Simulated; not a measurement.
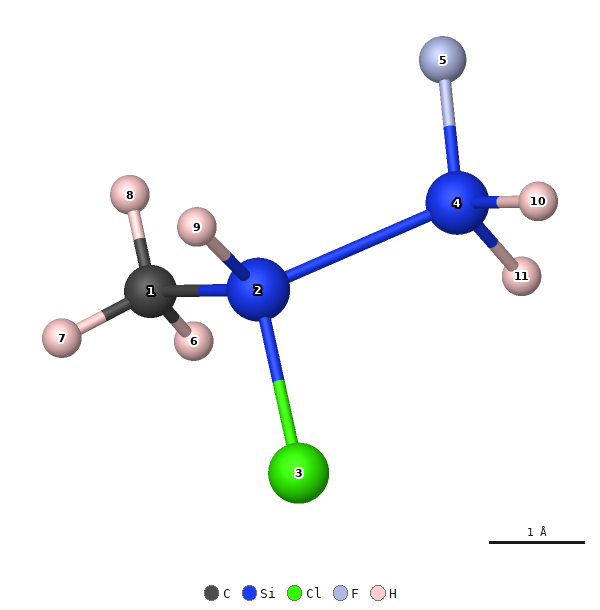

**Figure 1.** The starting structure (ball-and-stick view, seen at a tilt; atoms are numbered from 1 in the order of the input). Bond lengths as drawn: Cl–Si 2.07 Å, C–H 1.09 Å, C–Si 1.86 Å, F–Si 1.61 Å, H–Si 1.49 Å and Si–Si 2.34 Å.

Molecular dynamics of CH6ClFSi2 (part 1 of 2)

The run: molecular dynamics of CH6ClFSi2, SMILES C[SiH](Cl)[SiH2]F. Method and program: RKS PBE-d3bjatm/6-31G*.

The geometry comes from this level: PBE0-D4/def2-TZVP. Figures and captions count atoms from 1; the log counts them from 0 in places.

**Input**
```yaml
crystal:
  periodic: [false, false, false]
  atoms:
    - {symbol: C, position_ang: [-1.249313, -0.801434, 0.946803]}
    - {symbol: Si, position_ang: [0.385555, 0.059396, 0.720619]}
    - {symbol: Cl, position_ang: [1.932089, -1.274989, 1.074834]}
    - {symbol: Si, position_ang: [0.773844, 0.786310, -1.474452]}
    - {symbol: F, position_ang: [-0.383555, 1.806302, -1.931557]}
    - {symbol: H, position_ang: [-1.345530, -1.643587, 0.258829]}
    - {symbol: H, position_ang: [-1.348949, -1.174061, 1.968573]}
    - {symbol: H, position_ang: [-2.066629, -0.101258, 0.752709]}
    - {symbol: H, position_ang: [0.535498, 1.166211, 1.701316]}
    - {symbol: H, position_ang: [2.077088, 1.489686, -1.588050]}
    - {symbol: H, position_ang: [0.755302, -0.369577, -2.409125]}
basis:
  gaussian: {orbitals: "6-31G*"}
hamiltonian: {xc: {name: PBE}, dispersion: d3bjatm}
md: {timestep: 1 fs, n_steps: 20, ensemble: nvt_langevin, temperature: 300, initial_velocities: maxwell_boltzmann, friction: 0.01, seed: 636}
```

Launched with:
```bash
dft run in.yaml --threads 4 --pin off --events-out ev --progress --plain --max-ram 10444MiB
```

**Output**
```
Functional definition: PBE
  name "PBE"
  cite "Perdew, Burke & Ernzerhof, Phys. Rev. Lett. 77, 3865 (1996) doi:10.1103/PhysRevLett.77.3865"
  parent pbe
  parameter kappa = 0.804
  parameter beta = 0.06672455060314922
  exchange = pbe_x(kappa = kappa, mu = beta*pi^2/3)
  correlation = pbe_c(beta = beta)
1198 factors; their error is unknown
mean field evaluation 1: about -32106.8618 eV, gradient 5.5e1 eV
mean field evaluation 2: about -32095.8009 eV, gradient 8.8e1 eV
mean field evaluation 4: about -32113.4561 eV, gradient 5.9e0 eV
mean field evaluation 8: about -32113.5244 eV, gradient 9.7e-2 eV
mean field evaluation 16: about -32113.4275 eV, gradient 2.7e-5 eV
mean field -32113.42754162 eV, -1180.1466948914 hartree, gradient 2.7e-5 eV, S^2 0.000000; 0 other end points of the search recorded, 0 dependent functions left out
the calculation of the forces begins
reference -32113.42757975 eV, -1180.1466962928 hartree; 33, 33 occupied and 66, 66 virtual orbitals, 1198 factors
md step     0: t =     0.00 fs  T =   272.7 K  F+E_penalty+E_count = -32113.70255700 eV  E_kin = 0.387780 eV  (25 SCF iters)
these checks for a lower state are left out or cut short: starts, cluster_reference, orbital_swaps, neighbouring_geometries, increment
1198 factors; their error is unknown
mean field -32113.41846465 eV, -1180.1463613192 hartree, gradient 1.6e-5 eV, S^2 0.000000; 0 other end points of the search recorded, 0 dependent functions left out
[... from here on the field's lines of each further geometry are left out, up to the last ...]
md step     1: t =     1.00 fs  T =   240.1 K  F+E_penalty+E_count = -32113.69321193 eV  E_kin = 0.341438 eV  (29 SCF iters, 3 dispersion substeps)
md step     2: t =     2.00 fs  T =   210.1 K  F+E_penalty+E_count = -32113.65219423 eV  E_kin = 0.298753 eV  (29 SCF iters, 3 dispersion substeps)
md step     3: t =     3.00 fs  T =   176.4 K  F+E_penalty+E_count = -32113.60194370 eV  E_kin = 0.250839 eV  (29 SCF iters, 3 dispersion substeps)
md step     4: t =     4.00 fs  T =   149.8 K  F+E_penalty+E_count = -32113.55956850 eV  E_kin = 0.213036 eV  (30 SCF iters, 3 dispersion substeps)
md step     5: t =     5.00 fs  T =   142.9 K  F+E_penalty+E_count = -32113.53488759 eV  E_kin = 0.203148 eV  (29 SCF iters, 3 dispersion substeps)
md step     6: t =     6.00 fs  T =   128.2 K  F+E_penalty+E_count = -32113.51984800 eV  E_kin = 0.182349 eV  (29 SCF iters, 3 dispersion substeps)
md step     7: t =     7.00 fs  T =   127.3 K  F+E_penalty+E_count = -32113.50338792 eV  E_kin = 0.181057 eV  (29 SCF iters, 3 dispersion substeps)
md step     8: t =     8.00 fs  T =   111.9 K  F+E_penalty+E_count = -32113.48668286 eV  E_kin = 0.159091 eV  (30 SCF iters, 3 dispersion substeps)
md step     9: t =     9.00 fs  T =   111.1 K  F+E_penalty+E_count = -32113.48707933 eV  E_kin = 0.157969 eV  (29 SCF iters, 3 dispersion substeps)
md step    10: t =    10.00 fs  T =   132.0 K  F+E_penalty+E_count = -32113.50699623 eV  E_kin = 0.187752 eV  (29 SCF iters, 3 dispersion substeps)
md step    11: t =    11.00 fs  T =   151.5 K  F+E_penalty+E_count = -32113.52768360 eV  E_kin = 0.215475 eV  (29 SCF iters, 3 dispersion substeps)
md step    12: t =    12.00 fs  T =   164.1 K  F+E_penalty+E_count = -32113.53911388 eV  E_kin = 0.233348 eV  (30 SCF iters, 3 dispersion substeps)
md step    13: t =    13.00 fs  T =   178.8 K  F+E_penalty+E_count = -32113.54163170 eV  E_kin = 0.254169 eV  (30 SCF iters, 3 dispersion substeps)
md step    14: t =    14.00 fs  T =   178.7 K  F+E_penalty+E_count = -32113.54709790 eV  E_kin = 0.254144 eV  (30 SCF iters, 3 dispersion substeps)
md step    15: t =    15.00 fs  T =   208.8 K  F+E_penalty+E_count = -32113.56807444 eV  E_kin = 0.296863 eV  (29 SCF iters, 3 dispersion substeps)
md step    16: t =    16.00 fs  T =   234.9 K  F+E_penalty+E_count = -32113.59420339 eV  E_kin = 0.334046 eV  (28 SCF iters, 3 dispersion substeps)
md step    17: t =    17.00 fs  T =   239.2 K  F+E_penalty+E_count = -32113.60332519 eV  E_kin = 0.340159 eV  (28 SCF iters, 3 dispersion substeps)
md step    18: t =    18.00 fs  T =   229.0 K  F+E_penalty+E_count = -32113.59534885 eV  E_kin = 0.325656 eV  (29 SCF iters, 3 dispersion substeps)
md step    19: t =    19.00 fs  T =   218.1 K  F+E_penalty+E_count = -32113.58349952 eV  E_kin = 0.310080 eV  (29 SCF iters, 3 dispersion substeps)
the calculation of the forces begins
reference -32113.30319004 eV, -1180.1421250552 hartree; 33, 33 occupied and 66, 66 virtual orbitals, 1198 factors
1198 factors; their error is unknown
mean field evaluation 192: about -32113.3032 eV, gradient 3.1e-3 eV
mean field -32113.30315193 eV, -1180.1421236549 hartree, gradient 1.7e-5 eV, S^2 0.000000; 1 other end points of the search recorded, 0 dependent functions left out
the calculation of the forces begins
reference -32113.30319004 eV, -1180.1421250552 hartree; 33, 33 occupied and 66, 66 virtual orbitals, 1198 factors
md step    20: t =    20.00 fs  T =   217.4 K  F+E_penalty+E_count = -32113.57614414 eV  E_kin = 0.309046 eV  (29 SCF iters, 3 dispersion substeps)
```

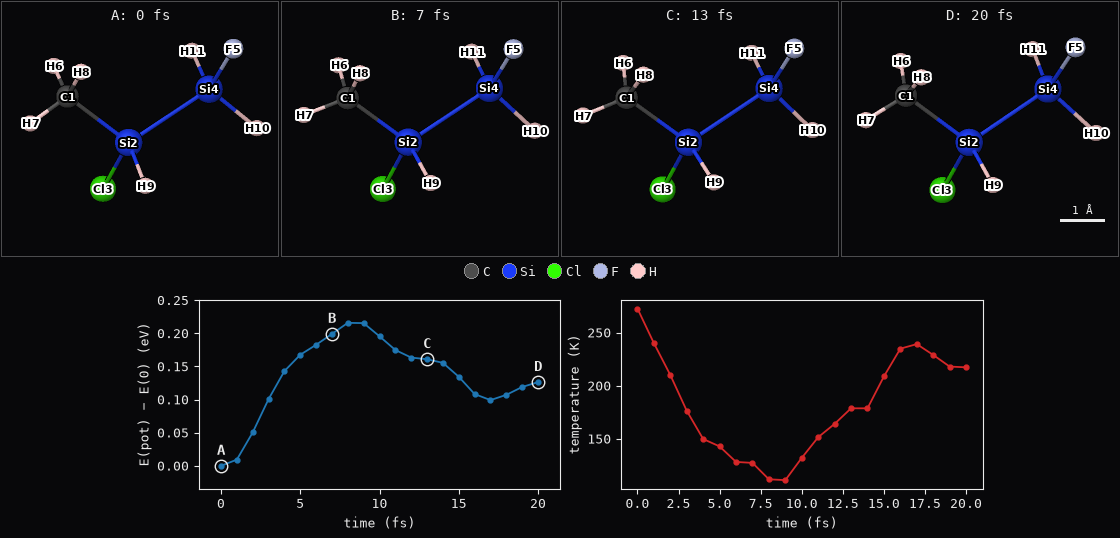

**Figure 2.** Frames of the molecular dynamics (ball-and-stick, seen at a tilt) above the curves, on which the letters mark them. The trajectory kept here has 21 frames over 20 fs. The temperature starts at 273 K, ranges from 111 to 273 K and averages 196 K over the second half. The potential energy ends 0.126 eV above its first value. After an unweighted best fit of the last frame on the first, the root-mean-square displacement is 0.11 Å, and H9 has moved furthest (0.18 Å).

```
Total energy: -32113.57618225 eV, -1180.1521573338 hartree
Atom 0 at    -1.287539    -0.764698     0.993137 Å, force     1.069604     0.460548     0.229150 eV/Å
Atom 1 at     0.377409     0.105867     0.715944 Å, force     0.370222    -0.586960     0.144136 eV/Å
Atom 2 at     1.943233    -1.318398     1.044700 Å, force    -0.312706     0.402988    -0.021115 eV/Å
Atom 3 at     0.733358     0.755342    -1.491728 Å, force    -0.297401     1.296407    -0.754090 eV/Å
Atom 4 at    -0.426971     1.890899    -1.957133 Å, force     0.848783    -0.953161     0.368457 eV/Å
Atom 5 at    -1.437882    -1.449246     0.162064 Å, force    -0.178407    -0.472028    -0.151834 eV/Å
Atom 6 at    -1.379049    -1.245699     1.976186 Å, force     0.021877    -0.148766    -0.047578 eV/Å
Atom 7 at    -2.002005     0.039034     0.921409 Å, force    -0.890483     0.515988    -0.039284 eV/Å
Atom 8 at     0.652779     1.318298     1.578640 Å, force    -0.135462    -0.285607     0.071951 eV/Å
Atom 9 at     2.095433     1.491923    -1.535228 Å, force    -0.571371    -0.483039    -0.069638 eV/Å
Atom 10 at     0.673014    -0.399973    -2.482340 Å, force     0.075344     0.253628     0.269846 eV/Å
Dipole moment:    -0.313224    -0.042223     0.101035 e Å
```

**Trajectory as extended XYZ (Å, eV, eV/Å), 21 frames, from step=0 to step=20**
```
11
Properties=species:S:1:pos:R:3:forces:R:3 step=0 time_fs=0.0 energy=-32113.70256 temperature=272.7
C    -1.2493   -0.8014    0.9468   -0.0021  -0.0055   0.0237
Si    0.3856    0.0594    0.7206    0.0155   0.2723  -0.3422
Cl    1.9321   -1.2750    1.0748    0.3985  -0.3563   0.1368
Si    0.7738    0.7863   -1.4745    0.3083  -0.3579   0.3243
F    -0.3836    1.8063   -1.9316   -0.7068   0.6283  -0.2653
H    -1.3455   -1.6436    0.2588   -0.0438  -0.2727  -0.2158
H    -1.3489   -1.1741    1.9686   -0.0571  -0.1293   0.3258
H    -2.0666   -0.1013    0.7527   -0.2754   0.2129  -0.0591
H     0.5355    1.1662    1.7013    0.0183   0.2010   0.1865
H     2.0771    1.4897   -1.5880    0.3023   0.0866   0.0186
H     0.7553   -0.3696   -2.4091    0.0423  -0.2793  -0.1333
11
Properties=species:S:1:pos:R:3:forces:R:3 step=1 time_fs=1.0 energy=-32113.69321 temperature=240.1
C    -1.2426   -0.7956    0.9521   -0.8144   0.0764   0.1527
Si    0.3831    0.0604    0.7211    0.1817   0.3705  -0.2703
Cl    1.9322   -1.2777    1.0736    0.3427  -0.2900   0.1294
Si    0.7705    0.7882   -1.4767    0.8919  -0.5289   0.3883
F    -0.3788    1.8045   -1.9294   -0.9053   0.8493  -0.3693
H    -1.3380   -1.6305    0.2537   -0.0491  -0.2363  -0.2685
H    -1.3781   -1.2075    1.9657    0.0849   0.0925   0.0641
H    -2.0833   -0.0881    0.7555    0.2794  -0.2081   0.0560
H     0.5287    1.1831    1.6880    0.0443   0.1527   0.1784
H     2.1064    1.4784   -1.5906   -0.0731  -0.0508   0.0520
H     0.7575   -0.3727   -2.4102    0.0171  -0.2273  -0.1126
11
Properties=species:S:1:pos:R:3:forces:R:3 step=2 time_fs=2.0 energy=-32113.65219 temperature=210.1
C    -1.2368   -0.7900    0.9577   -1.4717  -0.0843   0.2205
Si    0.3804    0.0615    0.7218    0.3537   0.4704  -0.1999
Cl    1.9323   -1.2802    1.0725    0.2881  -0.2245   0.1216
Si    0.7673    0.7899   -1.4790    1.3860  -0.7261   0.4464
F    -0.3743    1.8037   -1.9283   -1.0805   1.0448  -0.4637
H    -1.3328   -1.6210    0.2475   -0.0338  -0.1077  -0.2369
H    -1.4082   -1.2392    1.9619    0.2370   0.3189  -0.1738
H    -2.0945   -0.0775    0.7570    0.6467  -0.4718   0.1327
H     0.5227    1.2003    1.6755    0.0641   0.0911   0.1601
H     2.1326    1.4680   -1.5910   -0.3853  -0.1529   0.0748
H     0.7592   -0.3774   -2.4113   -0.0045  -0.1579  -0.0817
11
Properties=species:S:1:pos:R:3:forces:R:3 step=3 time_fs=3.0 energy=-32113.60194 temperature=176.4
C    -1.2324   -0.7849    0.9636   -1.9211  -0.4081   0.1269
Si    0.3778    0.0627    0.7230    0.5094   0.5525  -0.1586
Cl    1.9322   -1.2824    1.0717    0.2381  -0.1642   0.1149
Si    0.7643    0.7912   -1.4814    1.7541  -0.9344   0.5126
F    -0.3706    1.8039   -1.9281   -1.2193   1.2048  -0.5438
H    -1.3287   -1.6132    0.2375   -0.0022   0.0999  -0.1151
H    -1.4380   -1.2667    1.9532    0.3828   0.4696  -0.2680
H    -2.1001   -0.0727    0.7620    0.8127  -0.5585   0.1490
H     0.5199    1.2179    1.6617    0.0770   0.0352   0.1528
H     2.1533    1.4559   -1.5890   -0.6050  -0.2049   0.0847
H     0.7615   -0.3823   -2.4122   -0.0266  -0.0919  -0.0552
11
Properties=species:S:1:pos:R:3:forces:R:3 step=4 time_fs=4.0 energy=-32113.55957 temperature=149.8
C    -1.2292   -0.7800    0.9690   -2.1211  -0.7996  -0.0266
Si    0.3755    0.0642    0.7244    0.6450   0.6189  -0.1380
Cl    1.9324   -1.2843    1.0710    0.1903  -0.1076   0.1090
Si    0.7613    0.7927   -1.4836    2.0125  -1.1830   0.5592
F    -0.3674    1.8050   -1.9286   -1.3364   1.3398  -0.6136
H    -1.3250   -1.6043    0.2244    0.0312   0.2947   0.0324
H    -1.4632   -1.2892    1.9411    0.5017   0.5432  -0.2605
H    -2.0988   -0.0740    0.7701    0.7730  -0.4729   0.1120
H     0.5200    1.2357    1.6469    0.0836  -0.0193   0.1519
H     2.1670    1.4423   -1.5854   -0.7275  -0.2088   0.0851
H     0.7655   -0.3880   -2.4145   -0.0523  -0.0053  -0.0109
11
Properties=species:S:1:pos:R:3:forces:R:3 step=5 time_fs=5.0 energy=-32113.53489 temperature=142.9
C    -1.2272   -0.7752    0.9736   -2.0126  -1.1870  -0.1195
Si    0.3731    0.0657    0.7256    0.7885   0.6870  -0.1193
Cl    1.9329   -1.2862    1.0706    0.1402  -0.0498   0.1019
Si    0.7584    0.7939   -1.4860    2.1188  -1.4597   0.5977
F    -0.3650    1.8068   -1.9292   -1.4253   1.4389  -0.6718
H    -1.3210   -1.5915    0.2133    0.0456   0.3829   0.1023
H    -1.4812   -1.3067    1.9274    0.5770   0.5587  -0.1758
H    -2.0865   -0.0776    0.7807    0.4863  -0.2163   0.0282
H     0.5224    1.2545    1.6318    0.0812  -0.0909   0.1412
H     2.1696    1.4271   -1.5807   -0.7158  -0.1560   0.0752
H     0.7718   -0.3951   -2.4172   -0.0838   0.0922   0.0399
11
Properties=species:S:1:pos:R:3:forces:R:3 step=6 time_fs=6.0 energy=-32113.51985 temperature=128.2
C    -1.2265   -0.7705    0.9780   -1.6356  -1.4781  -0.1948
Si    0.3709    0.0676    0.7264    0.9135   0.7472  -0.1011
Cl    1.9332   -1.2876    1.0705    0.0973   0.0003   0.0947
Si    0.7559    0.7945   -1.4886    2.0742  -1.6872   0.6476
F    -0.3639    1.8093   -1.9302   -1.4617   1.4833  -0.7094
H    -1.3173   -1.5741    0.2054    0.0404   0.3478   0.0675
H    -1.4928   -1.3183    1.9114    0.5958   0.4870   0.0318
H    -2.0682   -0.0816    0.7928    0.0226   0.1690  -0.0850
H     0.5272    1.2725    1.6173    0.0719  -0.1650   0.1280
H     2.1640    1.4113   -1.5754   -0.6022  -0.0651   0.0573
H     0.7785   -0.4021   -2.4169   -0.1162   0.1608   0.0635
```

Cost: the run behind this (11 atoms in its input) took 41 s (wall time) on 4 threads of Arm Neoverse V1. The host was shared with other jobs. The program was a development build.
